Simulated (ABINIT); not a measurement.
HfPbO₃: positron calculation (part 1 of 2)

- system: HfPbO₃ (Pm-3m, 5 atoms in the cell)
- method: Kohn-Sham DFT of a periodic cell, LDA, JTH PAW LDA v2.0, no spin polarisation (ABINIT 10.8.3)

The structure derives from a Materials Project entry.

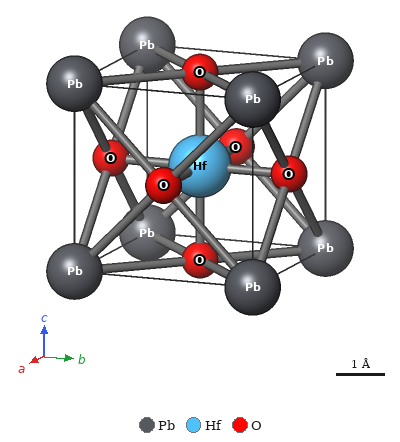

The input geometry (ball-and-stick view of the cell of the calculation, seen slightly off an axis). An atom can appear more than once, as a periodic image.

### The input
```
ndtset 2

pp_dirpath "./"
pseudos "Pb.LDA_PW-JTH.xml, Hf.LDA_PW-JTH.xml, O.LDA_PW-JTH.xml"

acell 4.07245085 4.07245085 4.07245085 Angstrom
rprim
     1.0000000000     0.0000000000     0.0000000000
     0.0000000000     1.0000000000     0.0000000000
     0.0000000000     0.0000000000     1.0000000000
ntypat 3
znucl 82 72 8
natom 5
typat 1 2 3 3 3
chkprim 0
chksymtnons 0
tolsym 1.0e-6
xred
            0.0            0.0            0.0
            1/2            1/2            1/2
            1/2            1/2            0.0
            1/2            0.0            1/2
            0.0            1/2            1/2

ecut 23.0
pawecutdg 45.0
ecutsm 0.5

ixc 7

nstep 80

iomode 3
prteig 0
prtebands 0
prtwf 0

kptopt1 1
ngkpt1 5 5 5
nshiftk1 1
shiftk1 0.0 0.0 0.0
nband1 27
occopt1 3
tsmear1 0.05 eV
tolvrs1 1.0e-10
prtden1 1

positron2 1
ixcpositron2 11
getden2 1
kptopt2 0
nkpt2 1
kpt2 0.0 0.0 0.0
nband2 1
occopt2 2
occ2 1.0
posocc2 1.0
toldfe2 1.0e-7
nline2 10
nnsclo2 2
optforces2 0
optstress2 0
prtden2 0
```

Run on 1 thread of Arm Neoverse V2, 112 GiB of memory available, shared host.

Command:
```bash
abinit run.abi > log 2>&1
```

### Output
```
.Version 10.8.3 of ABINIT
 DATASET    1 : space group Pm -3 m (#221); Bravais cP (primitive cubic)
================================================================================
 Values of the parameters that define the memory need for DATASET  1.
     intxc =       0    ionmov =       0      iscf =      17    lmnmax =      18
     lnmax =       6     mgfft =      36  mpssoang =       3    mqgrid =    3001
     natom =       5  nloc_mem =       2    nspden =       1   nspinor =       1
    nsppol =       1      nsym =      48    n1xccc =       1    ntypat =       3
    occopt =       3   xclevel =       1
       mpw =        2425          nfft =       46656          nkpt =          10
 PAW method is used; the additional fine FFT grid is defined by:
   mgfftf=        48    nfftf =    110592
================================================================================
================================================================================

 DATASET    2 : space group Pm -3 m (#221); Bravais cP (primitive cubic)
================================================================================
 Values of the parameters that define the memory need for DATASET  2.
     intxc =       0    ionmov =       0      iscf =      17    lmnmax =      18
     lnmax =       6     mgfft =      36  mpssoang =       3    mqgrid =    3001
     natom =       5  nloc_mem =       2    nspden =       1   nspinor =       1
    nsppol =       1      nsym =      48    n1xccc =       1    ntypat =       3
    occopt =       2   xclevel =       1
       mpw =        1235          nfft =       46656          nkpt =           1
 PAW method is used; the additional fine FFT grid is defined by:
   mgfftf=        48    nfftf =    110592
================================================================================
================================================================================

--------------------------------------------------------------------------------
------------- Echo of variables that govern the present computation ------------
--------------------------------------------------------------------------------
 -outvars: echo values of preprocessed input variables --------
            acell      7.6958167677E+00  7.6958167677E+00  7.6958167677E+00 Bohr
              amu      2.07200000E+02  1.78490000E+02  1.59994000E+01
          chkprim           0
      chksymtnons           0
             ecut      2.30000000E+01 Hartree
           ecutsm      5.00000000E-01 Hartree
           getden1          0
           getden2          1
              ixc           7
      ixcpositron1          1
      ixcpositron2         11
           jdtset        1    2
           kptopt1          1
           kptopt2          0
         kptrlatt        5    0    0      0    5    0      0    0    5
          kptrlen1     3.84790838E+01
          kptrlen2     3.00000000E+01
            natom           5
            nband1         27
            nband2          1
           ndtset           2
            ngfft          36      36      36
          ngfftdg          48      48      48
             nkpt1         10
             nkpt2          1
            nline1          4
            nline2         10
           nnsclo1          0
           nnsclo2          2
            nstep          80
             nsym          48
           ntypat           3
           occopt1          3
           occopt2          2
        optforces1          2
        optforces2          0
        optstress1          1
        optstress2          0
        pawecutdg      4.50000000E+01 Hartree
         positron1          0
         positron2          1
           prtden1          1
           prtden2          0
        prtebands           0
           prteig           0
            prtwf           0
           shiftk1     0.00000000E+00  0.00000000E+00  0.00000000E+00
           shiftk2     5.00000000E-01  5.00000000E-01  5.00000000E-01
          spgroup         221
           toldfe1     0.00000000E+00 Hartree
           toldfe2     1.00000000E-07 Hartree
           tolsym      1.00000000E-06
           tolvrs1     1.00000000E-10
           tolvrs2     0.00000000E+00
           tsmear1     1.83746611E-03 Hartree
           tsmear2     1.00000000E-02 Hartree
            typat      1  2  3  3  3
           useylm           1
           xangst      0.0000000000E+00  0.0000000000E+00  0.0000000000E+00
                       2.0362254250E+00  2.0362254250E+00  2.0362254250E+00
                       2.0362254250E+00  2.0362254250E+00  0.0000000000E+00
                       2.0362254250E+00  0.0000000000E+00  2.0362254250E+00
                       0.0000000000E+00  2.0362254250E+00  2.0362254250E+00
            xcart      0.0000000000E+00  0.0000000000E+00  0.0000000000E+00
                       3.8479083839E+00  3.8479083839E+00  3.8479083839E+00
                       3.8479083839E+00  3.8479083839E+00  0.0000000000E+00
                       3.8479083839E+00  0.0000000000E+00  3.8479083839E+00
                       0.0000000000E+00  3.8479083839E+00  3.8479083839E+00
             xred      0.0000000000E+00  0.0000000000E+00  0.0000000000E+00
                       5.0000000000E-01  5.0000000000E-01  5.0000000000E-01
                       5.0000000000E-01  5.0000000000E-01  0.0000000000E+00
                       5.0000000000E-01  0.0000000000E+00  5.0000000000E-01
                       0.0000000000E+00  5.0000000000E-01  5.0000000000E-01
            znucl       82.00000   72.00000    8.00000

================================================================================

 chkinp: Checking input parameters for consistency, jdtset=   1.

 chkinp: Checking input parameters for consistency, jdtset=   2.

================================================================================
== DATASET  1 ==================================================================

--- !DatasetInfo
iteration_state: {dtset: 1, }
dimensions: {natom: 5, nkpt: 10, mband: 27, nsppol: 1, nspinor: 1, nspden: 1, mpw: 2425, }
cutoff_energies: {ecut:  23.0, pawecutdg:  45.0, }
electrons: {nelect:   4.40000000E+01, charge:   0.00000000E+00, occopt:   3.00000000E+00, tsmear:   1.83746611E-03, }
meta: {optdriver: 0, ionmov: 0, optcell: 0, iscf: 17, paral_kgb: 0, }
...

 Exchange-correlation functional for the present dataset will be:
  LDA: Perdew-Wang 92 LSD fit to Ceperley-Alder data - ixc=7
  J.P.Perdew and Y.Wang, PRB 45, 13244 (1992)

 Real(R)+Recip(G) space primitive vectors, cartesian coordinates (Bohr,Bohr^-1):
 R(1)=  7.6958168  0.0000000  0.0000000  G(1)=  0.1299407  0.0000000  0.0000000
 R(2)=  0.0000000  7.6958168  0.0000000  G(2)=  0.0000000  0.1299407  0.0000000
 R(3)=  0.0000000  0.0000000  7.6958168  G(3)=  0.0000000  0.0000000  0.1299407
 Unit cell volume ucvol=  4.5578933E+02 bohr^3
 Angles (23,13,12)=  9.00000000E+01  9.00000000E+01  9.00000000E+01 degrees

 Coarse grid specifications (used for wave-functions):

 getcut: wavevector=  0.0000  0.0000  0.0000  ngfft=  36  36  36
         ecut(hartree)=     23.000   => boxcut(ratio)=   2.16680

 Fine grid specifications (used for densities):

 getcut: wavevector=  0.0000  0.0000  0.0000  ngfft=  48  48  48
         ecut(hartree)=     45.000   => boxcut(ratio)=   2.06545

--- Pseudopotential description ------------------------------------------------
- pspini: atom type   1  psp file is ./Pb.LDA_PW-JTH.xml
 Pseudopotential format is: paw10
 basis_size (lnmax)=  6 (lmn_size= 18), orbitals=   0   0   1   1   2   2
 Spheres core radius: rc_sph= 2.40264019
 Shapefunction is BESSEL type: shapef(r,l)=aa(1,l)*jl(q(1,l)*r)+aa(2,l)*jl(q(2,l)*r)
 Radius for shape functions =  2.00872932
 Compensation charge density is not taken into account in XC energy/potential

- pspini: atom type   2  psp file is ./Hf.LDA_PW-JTH.xml
 Pseudopotential format is: paw10
 basis_size (lnmax)=  6 (lmn_size= 18), orbitals=   0   0   1   1   2   2
 Spheres core radius: rc_sph= 2.41119446
 Shapefunction is SIN type: shapef(r)=[sin(pi*r/rshp)/(pi*r/rshp)]**2
 Radius for shape functions =  2.41119446
 Compensation charge density is not taken into account in XC energy/potential

- pspini: atom type   3  psp file is ./O.LDA_PW-JTH.xml
 Pseudopotential format is: paw10
 basis_size (lnmax)=  4 (lmn_size=  8), orbitals=   0   0   1   1
 Spheres core radius: rc_sph= 1.41465230
 Shapefunction is SIN type: shapef(r)=[sin(pi*r/rshp)/(pi*r/rshp)]**2
 Radius for shape functions =  1.20231231
 Compensation charge density is not taken into account in XC energy/potential

   5.59183419E+03                                ecore*ucvol(ha*bohr**3)
--------------------------------------------------------------------------------

================================================================================

--- !BeginCycle
iteration_state: {dtset: 1, }
solver: {iscf: 17, nstep: 80, nline: 4, wfoptalg: 10, }
tolerances: {tolvrs: 1.00E-10, }
...

     iter   Etot(hartree)      deltaE(h)  residm     nres2
 ETOT  1  -155.27634108838    -1.553E+02 2.741E+00 3.122E+01
 ETOT  2  -161.12001063998    -5.844E+00 1.620E-01 2.713E+02
 ETOT  3  -160.65158861157     4.684E-01 8.276E-02 1.059E+02
 ETOT  4  -160.75632480391    -1.047E-01 1.133E-02 1.315E+02
 ETOT  5  -160.82826874287    -7.194E-02 8.875E-03 1.551E+02
 ETOT  6  -160.29897078000     5.293E-01 1.079E-01 7.384E+00
 ETOT  7  -160.39850985951    -9.954E-02 1.686E-02 1.447E+01
 ETOT  8  -160.40032536807    -1.816E-03 3.273E-03 1.539E+01
 ETOT  9  -160.39165409157     8.671E-03 2.334E-03 1.195E+01
 ETOT 10  -160.36321165789     2.844E-02 1.137E-02 4.020E-01
 ETOT 11  -160.36711818434    -3.907E-03 3.929E-03 1.692E+00
 ETOT 12  -160.36496280302     2.155E-03 3.460E-03 8.450E-01
 ETOT 13  -160.36330179980     1.661E-03 1.939E-03 1.427E-01
 ETOT 14  -160.36294635510     3.554E-04 2.229E-03 1.632E-03
 ETOT 15  -160.36303271196    -8.636E-05 8.198E-04 2.026E-03
 ETOT 16  -160.36302966385     3.048E-06 9.041E-04 9.169E-04
 ETOT 17  -160.36303301791    -3.354E-06 6.819E-04 3.506E-04
 ETOT 18  -160.36303157114     1.447E-06 8.878E-04 5.346E-05
 ETOT 19  -160.36303190538    -3.342E-07 6.273E-04 6.668E-05
 ETOT 20  -160.36303178052     1.249E-07 8.148E-04 2.333E-05
 ETOT 21  -160.36303172481     5.570E-08 5.196E-04 3.678E-06
 ETOT 22  -160.36303172887    -4.056E-09 6.486E-04 7.709E-07
 ETOT 23  -160.36303173921    -1.035E-08 3.794E-04 3.165E-07
 ETOT 24  -160.36303173821     1.007E-09 4.668E-04 2.122E-08
 ETOT 25  -160.36303173862    -4.153E-10 2.591E-04 1.067E-08
 ETOT 26  -160.36303173872    -9.672E-11 3.218E-04 1.133E-09
 ETOT 27  -160.36303173876    -4.152E-11 1.738E-04 1.786E-09
 ETOT 28  -160.36303173877    -7.191E-12 2.164E-04 6.179E-11

 At SCF step   28       nres2   =  6.18E-11 < tolvrs=  1.00E-10 =>converged.

 Cartesian components of stress tensor (hartree/bohr^3)
  sigma(1 1)= -7.98552835E-07  sigma(3 2)=  0.00000000E+00
  sigma(2 2)= -7.98552835E-07  sigma(3 1)=  0.00000000E+00
  sigma(3 3)= -7.98552835E-07  sigma(2 1)=  0.00000000E+00

--- !ResultsGS
iteration_state: {dtset: 1, }
comment   : Summary of ground state results
lattice_vectors:
- [  7.6958168,   0.0000000,   0.0000000, ]
- [  0.0000000,   7.6958168,   0.0000000, ]
- [  0.0000000,   0.0000000,   7.6958168, ]
lattice_lengths: [   7.69582,    7.69582,    7.69582, ]
lattice_angles: [ 90.000,  90.000,  90.000, ] # degrees, (23, 13, 12)
lattice_volume:   4.5578933E+02
convergence: {deltae: -7.191E-12, res2:  6.179E-11, residm:  2.164E-04, diffor: null, }
etotal    :  -1.60363032E+02
entropy   :   0.00000000E+00
fermie    :   1.41219718E-01
cartesian_stress_tensor: # hartree/bohr^3
- [ -7.98552835E-07,   0.00000000E+00,   0.00000000E+00, ]
- [  0.00000000E+00,  -7.98552835E-07,   0.00000000E+00, ]
- [  0.00000000E+00,   0.00000000E+00,  -7.98552835E-07, ]
pressure_GPa:   2.3494E-02
xred      :
- [  0.0000E+00,   0.0000E+00,   0.0000E+00, Pb]
- [  5.0000E-01,   5.0000E-01,   5.0000E-01, Hf]
- [  5.0000E-01,   5.0000E-01,   0.0000E+00,  O]
- [  5.0000E-01,   0.0000E+00,   5.0000E-01,  O]
- [  0.0000E+00,   5.0000E-01,   5.0000E-01,  O]
cartesian_forces: # hartree/bohr
- [ -0.00000000E+00,  -0.00000000E+00,  -0.00000000E+00, ]
- [ -0.00000000E+00,  -0.00000000E+00,  -0.00000000E+00, ]
- [ -0.00000000E+00,  -0.00000000E+00,  -0.00000000E+00, ]
- [ -0.00000000E+00,  -0.00000000E+00,  -0.00000000E+00, ]
- [ -0.00000000E+00,  -0.00000000E+00,  -0.00000000E+00, ]
force_length_stats: {min:   0.00000000E+00, max:   0.00000000E+00, mean:   0.00000000E+00, }
...

 Integrated electronic density in atomic spheres:
 ------------------------------------------------
 Atom  Sphere_radius  Integrated_density
    1        2.40264         11.23157542
    2        2.41119          9.77488220
    3        1.41465          4.56928731
    4        1.41465          4.56928731
    5        1.41465          4.56928731

================================================================================

 ----iterations are completed or convergence reached----
```
